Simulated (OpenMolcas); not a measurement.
# V³⁺ among point charges: CASSCF and CASPT2 levels and susceptibility

Aim: the splitting of the states of V³⁺ in the field of 4 point charges, its lowest levels with spin-orbit coupling and its magnetic susceptibility.

Program: OpenMolcas 26.06. Level of theory: state-averaged CASSCF and CASPT2, spin-orbit coupling by RASSI with atomic mean-field integrals. These are calculated values, not measurements, unless marked.

## 1. Starting point

* Species: V³⁺ (vanadium, Z = 23, 20 electrons)
* Basis: ANO-RCC-VDZP [5s4p2d1f], 34 functions
* Scalar Hamiltonian: DKH2, point nucleus
* Inactive shells: 1s 2s 2p 3s 3p
* Active space: 2 electrons in 5 orbitals (3d)
* Some configurations of this space: 3d2
* Orbitals: optimised for each spin and parity, averaged over all roots

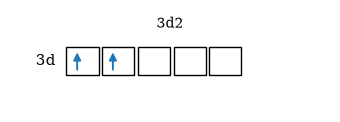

Occupation of the outer shells (arrows by Hund's rule).

The ion sits among 4 point charges of -1 e arranged as a square (D4h), 1.96 Å from the ion.

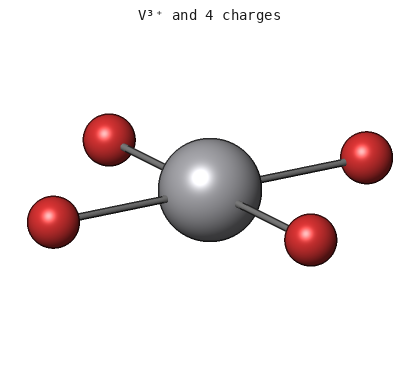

The ion and the point charges (red).

The work runs as a chain of OpenMolcas steps in one folder; each step below is one input file. Labels, J, g values, rates, χT and fits are worked out afterwards by a script from the matrices that RASSI stores. The input lists half of the charges; inversion (Group=XYZ) makes the rest.

## 2. One- and two-electron integrals

Contents of a.inp:

```
&GATEWAY
Coord
1

V 0.0 0.0 0.0
Basis=ANO-RCC-VDZP
Group=XYZ
NoMove
AngMom=0.0 0.0 0.0
AMFI
XField
2 Angstrom 0
1.960000 0.000000 0.000000 -1.000000
0.000000 1.960000 0.000000 -1.000000
&SEWARD
```

The run is started by

```
> OMP_NUM_THREADS=1 MOLCAS_MEM=1689 MOLCAS_PROJECT=a pymolcas a.inp > a.log
```

The program printed:

```text
Basis set label: V.ANO-RCC...5S4P2D1F.

      Electronic valence basis set:
      ------------------
      Associated Effective Charge  23.000000 au
      Associated Actual Charge     23.000000 au
      Nuclear Model: Point charge

      Shell  nPrim  nBasis  Cartesian Spherical Contaminant
         s      21       5        X
         p      15       4        X
         d      10       2                 X
         f       6       1                 X
                  Relativistic Douglas-Kroll-Hess integrals:
                    - DKH order of Hamiltonian: 2
                    - DKH order of Properties : 0
                  Atomic mean-field integrals
```

## 3. CASSCF: triplets of even parity, 10 roots

Contents of a.inp:

```
&RASSCF
FileOrb=start.orb
Symmetry=1
Spin=3
nActEl=2 0 0
Inactive=3 6
Ras2=5 0
CIRoot=10 10 1
SDav=10
CIMx=300
Iter=120 100
PrWF=0.3
OrbListing=Nothing
MaxOrb=0
>>> COPY $Project.JobIph JOB001
```

start.orb holds the contracted functions of the basis, ordered by shell, or the orbitals of the step before.

The program printed (excerpt; [...] marks lines left out):

```text
[...]
      Number of active orbitals                  5
[...]
      Spin quantum number                      1.0
[...]
      Active orbitals                            5   0
[...]
      Number of CSFs                            10
      Number of root(s) required                10
[...]
      Convergence after  7 iterations
[...]
      Natural orbitals and occupation numbers for root  1
      sym 1:   0.067167   0.932833  -0.000000   0.932833   0.067167
      Natural orbitals and occupation numbers for root  2
      sym 1:   0.331586   0.668414   0.668414   0.331586   0.000000
      Natural orbitals and occupation numbers for root  3
      sym 1:   0.331586   0.331586   0.668414   0.668414  -0.000000
::    RASSCF root number  1 Total energy:   -949.63615012
::    RASSCF root number  2 Total energy:   -949.63255785
::    RASSCF root number  3 Total energy:   -949.63255785
[...]
::    RASSCF root number  7 Total energy:   -949.61263304
::    RASSCF root number  8 Total energy:   -949.55617261
::    RASSCF root number  9 Total energy:   -949.55617261
::    RASSCF root number 10 Total energy:   -949.51681271
```

## 4. Reference wave functions, singlets of even parity, 15 roots

Contents of a.inp:

```
&RASSCF
FileOrb=start.orb
Symmetry=1
Spin=1
nActEl=2 0 0
Inactive=3 6
Ras2=5 0
CIRoot=15 15 1
SDav=15
CIMx=300
Iter=120 100
PrWF=0.3
OrbListing=Nothing
MaxOrb=0
>>> COPY $Project.JobIph JOB002
```

The program printed (excerpt; [...] marks lines left out):

```text
[...]
      Number of active orbitals                  5
[...]
      Spin quantum number                      0.0
[...]
      Active orbitals                            5   0
[...]
      Number of CSFs                            15
      Number of root(s) required                15
[...]
      Convergence after  6 iterations
[...]
      Natural orbitals and occupation numbers for root  1
      sym 1:   0.311245   0.688755   0.311245   0.688755  -0.000000
      Natural orbitals and occupation numbers for root  2
      sym 1:  -0.000000   0.822007   0.177993   0.822007   0.177993
      Natural orbitals and occupation numbers for root  3
      sym 1:   0.236938   0.000447   1.645844   0.000447   0.116324
::    RASSCF root number  1 Total energy:   -949.57335512
::    RASSCF root number  2 Total energy:   -949.57001922
::    RASSCF root number  3 Total energy:   -949.56751109
[...]
::    RASSCF root number 12 Total energy:   -949.51602403
::    RASSCF root number 13 Total energy:   -949.48754959
::    RASSCF root number 14 Total energy:   -949.48743970
::    RASSCF root number 15 Total energy:   -949.37844056
```

## 5. RASSI: spin-orbit coupling between the states

Contents of a.inp:

```
&RASSI
NrOfJobIphs=2 10 15
1 2 3 4 5 6 7 8 9 10
1 2 3 4 5 6 7 8 9 10 11 12 13 14 15
IphNames
JOB001
JOB002
EJob
SpinOrbit
DIPRint=1.0
SOCoupling=1000.0
Subsets=2
Property=9
'ANGMOM' 1 'ANGMOM' 2 'ANGMOM' 3 'MLTPL  1' 1 'MLTPL  1' 2 'MLTPL  1' 3
'AMFI' 1 'AMFI' 2 'AMFI' 3
SOProperty=3
'ANGMOM' 1 'ANGMOM' 2 'ANGMOM' 3
```

The program printed (excerpt; [...] marks lines left out):

```text
SPIN-FREE ENERGIES:
  (Shifted by EMIN (a.u.) =       -949.6361501244)
 SF State       Relative EMIN(au)   Rel lowest level(eV)    D:o, cm**(-1)      L_eff
     1             0.0000000000        0.0000000000              0.0000         2.9
     2             0.0035922730        0.0977507279            788.4128         2.9
     3             0.0035922730        0.0977507279            788.4128         2.9
     4             0.0102691656        0.2794382319           2253.8213         3.0
     5             0.0222929500        0.6066220742           4892.7370         3.0
     6             0.0222929500        0.6066220742           4892.7370         3.0
     7             0.0235170869        0.6399325347           5161.4040         3.0
    11             0.0627950064        1.7087391746          13781.9109         2.2
    12             0.0661309009        1.7995134864          14514.0551         2.4
    13             0.0686390375        1.8677633609          15064.5275         2.8
[...]
Eigenvalues of complex Hamiltonian:
   -----------------------------------
  (Shifted by EMIN (a.u.) =       -949.6361501244)
 SO State       Relative EMIN(au)   Rel lowest level(eV)    D:o, cm**(-1)     J-value
     1            -0.0006964013        0.0000000000              0.0000         2.5
     2            -0.0003516008        0.0093825007             75.6750         2.7
     3            -0.0003516008        0.0093825007             75.6750         2.7
     4             0.0031794444        0.1054671345            850.6498         2.9
     5             0.0037299032        0.1204458829            971.4616         2.6
     6             0.0037784903        0.1217680036            982.1252         3.2
     7             0.0037784903        0.1217680036            982.1252         3.2
     8             0.0038278777        0.1231119047            992.9645         3.6
     9             0.0039436878        0.1262632589           1018.3819         2.8
    10             0.0102919621        0.2990086026           2411.6670         2.7
    11             0.0102919621        0.2990086026           2411.6670         2.7
[...]
```

These steps took 4.8 s in all on 1 thread of Arm Neoverse V1, shared host.

States without spin-orbit coupling:

| state | degeneracy | E (cm-1) | free-ion L (%) |
| --- | --- | --- | --- |
| 3A2 | 1 | 0 | F (96) |
| 3E | 2 | 788 | F (96) |
| 3B2 | 1 | 2254 | F (100) |
| 3E | 2 | 4893 | F (98) |
| 3B1 | 1 | 5161 | F (100) |
| 1B2 | 1 | 13782 | D (93) |
| 1B1 | 1 | 14514 | D (83) |
| 1A1 | 1 | 15065 | D (63) |
| 1E | 2 | 15172 | D (68) |
| 3E | 2 | 17553 | P (94) |
| 1A1 | 1 | 20249 | G (66) |
| 1E | 2 | 20913 | G (72) |
| 1B2 | 1 | 21506 | G (93) |
| 1B1 | 1 | 23907 | G (83) |
| 3A2 | 1 | 26192 | P (96) |
| 1E | 2 | 26365 | G (96) |
| 1A2 | 1 | 32614 | G (100) |
| 1A1 | 1 | 32638 | G (97) |
| 1A1 | 1 | 56561 | S (95) |

With spin-orbit coupling:

```tsv
E (cm-1)	Degeneracy	Label	2S+1	g
0.0	1	A1	3	
75.7	2	E	3	0.00 0.00 3.82
850.6	1	A2	3	
971.5	1	B1	3	
982.1	2	E	3	0.00 0.00 1.73
993.0	1	A1	3	
1018	1	B2	3	
2412	2	E	3	0.00 0.00 3.35
2449	1	B1	3	
4651	1	B2	3	
4748	1	B1	3	
4973	2	E	3	0.00 0.00 5.33
5348	1	A2	3	
5349	1	A1	3	
5400	1	B2	3	
5406	2	E	3	0.00 0.00 4.80
13935	1	B2	1	
14653	1	B1	1	
15216	1	A1	1	
15315	2	E	1	0.00 0.00 1.95
17590	1	A1	3	
17598	1	A2	3	
17711	2	E	3	0.00 0.00 1.93
17825	1	B2	3
```

Principal g values are given for doublets only; a zero marks a field direction without first-order Zeeman splitting.

Powder χT (cm³ K/mol): 0.01 at 2 K, 0.02 at 5 K, 0.04 at 10 K, 0.07 at 20 K, 0.24 at 50 K, 0.43 at 100 K, 0.56 at 150 K, 0.66 at 200 K, 0.77 at 250 K, 0.86 at 300 K.

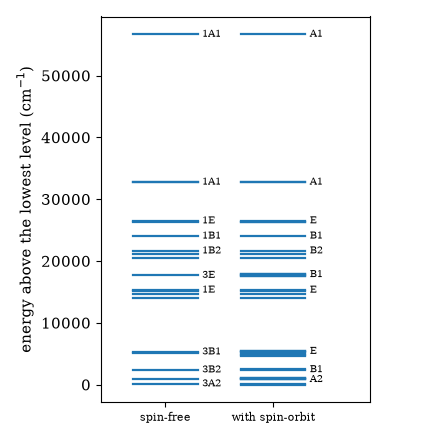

The states in the field without (left) and with (right) spin-orbit coupling.

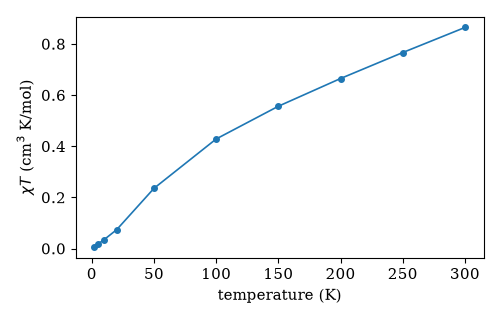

χT against temperature.

Orbitals of the lowest block (energies include the constant potential of the surroundings):

| shell | space | energy (hartree) | mean occupation | ⟨r²⟩ (bohr²) |
| --- | --- | --- | --- | --- |
| 1s | inactive | -203.0713 | 2.000 | 0.00589 |
| 2s | inactive | -24.3874 | 2.000 | 0.111 |
| 2p | inactive | -20.2935 | 6.000 | 0.0916 |
| 3s | inactive | -3.3926 | 2.000 | 1.03 |
| 3p | inactive | -2.1816 | 6.000 | 1.17 |
| 3d | RAS2 |  | 2.000 | 1.73 |

## 6. CASPT2: IPEA 0.25, imaginary shift 0.1 (closed shells correlated: 3s 3p)

Contents of a.inp:

```
>>> COPY JOB001 $Project.JobIph
&CASPT2
Multistate=10 1 2 3 4 5 6 7 8 9 10
NoMult
Frozen=2 3
IPEA=0.25
Imaginary=0.1
MaxIter=60
WThr=0.0 0.3 0.05
PrWF=0.5
NoMix
>>> COPY JOB002 $Project.JobIph
&CASPT2
Multistate=15 1 2 3 4 5 6 7 8 9 10 11 12 13 14 15
NoMult
Frozen=2 3
IPEA=0.25
Imaginary=0.1
MaxIter=60
WThr=0.0 0.3 0.05
PrWF=0.5
NoMix
```

The run is started by

```
> OMP_NUM_THREADS=1 MOLCAS_MEM=1689 MOLCAS_PROJECT=a pymolcas a.inp > a.log
```

The program printed (excerpt; [...] marks lines left out):

```text
[...]
      Active orbitals                            5   0
[...]
      E2 (Variational):          -0.2090910857
      Total energy:            -949.8452412101
[...]
::    CASPT2 Root  1     Total energy:   -949.84524121
::    CASPT2 Root  2     Total energy:   -949.84467331
[...]
::    CASPT2 Root 12     Total energy:   -949.73407711
::    CASPT2 Root 13     Total energy:   -949.70147365
::    CASPT2 Root 14     Total energy:   -949.70247693
::    CASPT2 Root 15     Total energy:   -949.62043349
```

This run took 1.7 s in all on 1 thread of Arm Neoverse V1, shared host.

SS-CASPT2: lowest energy less the reference's lowest, -0.2091 hartree; reference weights 0.951 to 0.964.

States without spin-orbit coupling:

| state | degeneracy | E (cm-1) | free-ion L (%) |
| --- | --- | --- | --- |
| 3A2 | 1 | 0 | F (96) |
| 3E | 2 | 125 | F (96) |
| 3B2 | 1 | 2593 | F (100) |
| 3E | 2 | 4440 | F (98) |
| 3B1 | 1 | 5663 | F (100) |
| 1B2 | 1 | 11117 | D (93) |
| 1B1 | 1 | 12166 | D (83) |
| 1E | 2 | 12687 | D (68) |
| 1A1 | 1 | 13545 | D (63) |
| 3E | 2 | 14784 | P (94) |
| 1A1 | 1 | 17800 | G (66) |
| 1E | 2 | 18477 | G (72) |
| 1B2 | 1 | 19303 | G (93) |
| 1B1 | 1 | 22083 | G (83) |
| 3A2 | 1 | 24118 | P (96) |
| 1E | 2 | 24398 | G (96) |
| 1A1 | 1 | 31333 | G (97) |
| 1A2 | 1 | 31553 | G (100) |
| 1A1 | 1 | 49340 | S (95) |

With spin-orbit coupling:

| E (cm-1) | Degeneracy | Label | 2S+1 | g |
| --- | --- | --- | --- | --- |
| 0 | 1 | A1 | 3 |  |
| 140 | 2 | E | 3 | 0.00 0.00 3.07 |
| 380 | 1 | A2 | 3 |  |
| 520 | 1 | B1 | 3 |  |
| 550 | 1 | B2 | 3 |  |
| 650 | 2 | E | 3 | 0.00 0.00 2.52 |
| 710 | 1 | A1 | 3 |  |
| 2930 | 2 | E | 3 | 0.00 0.00 3.43 |
| 2950 | 1 | B1 | 3 |  |
| 4430 | 1 | B2 | 3 |  |
| 4490 | 1 | B1 | 3 |  |
| 4770 | 2 | E | 3 | 0.00 0.00 5.50 |
| 5090 | 1 | A2 | 3 |  |
| 5090 | 1 | A1 | 3 |  |
| 6040 | 2 | E | 3 | 0.00 0.00 4.60 |
| 6040 | 1 | B2 | 3 |  |
| 11470 | 1 | B2 | 1 |  |
| 12490 | 1 | B1 | 1 |  |
| 13020 | 2 | E | 1 | 0.00 0.00 1.95 |
| 13880 | 1 | A1 | 1 |  |
| 15020 | 1 | A1 | 3 |  |
| 15020 | 1 | A2 | 3 |  |
| 15140 | 2 | E | 3 | 0.00 0.00 1.93 |
| 15250 | 1 | B2 | 3 |  |

Powder χT (cm³ K/mol): 0.00 at 2 K, 0.00 at 5 K, 0.01 at 10 K, 0.02 at 20 K, 0.06 at 50 K, 0.21 at 100 K, 0.37 at 150 K, 0.54 at 200 K, 0.69 at 250 K, 0.83 at 300 K.

## 7. The methods side by side

A. CASSCF
B. SS-CASPT2, IPEA 0.25, imaginary shift 0.1 (closed shells correlated: 3s 3p)

| method | ground state | first state of that spin (cm-1) | first gap with spin-orbit (cm-1) | χT at 300 K |
| --- | --- | --- | --- | --- |
| A | 3A2 | 3E 788.4 | 75.7 | 0.86 |
| B | 3A2 | 3E 124.6 | 139.1 | 0.83 |

## 8. Results

| quantity | value |
| --- | --- |
| method | SS-CASPT2, IPEA 0.25, imaginary shift 0.1 (closed shells correlated: 3s 3p) |
| spin-free ground state | 3A2, 1-fold in its orbital part |
| first state of the same spin within the active space | 3E at 125 cm⁻¹ |
| lowest level | 1-fold A1 |
| next level | 139.1 cm⁻¹ |
| χT at 300 K | 0.83 cm³ K/mol |
| effective moment at 300 K | 2.57 μB |

Cost by method:

| method | time of its own steps | time with the reference |
| --- | --- | --- |
| A. CASSCF | 4.8 s | 4.8 s |
| B. SS-CASPT2, IPEA 0.25, imaginary shift 0.1, +3s 3p | 1.7 s | 6.5 s |

Times are of one thread on a shared host.

The spin-free ground state (3A2) comes to 96 % from free-ion F terms and keeps the highest spin of the shell. χT at 300 K is 0.83, against 1.00 cm³ K/mol for the spin alone, so spin-orbit coupling lowers it. The field of point charges can differ much from that of real complexes. This is an electrostatic model: the charges have no orbitals.
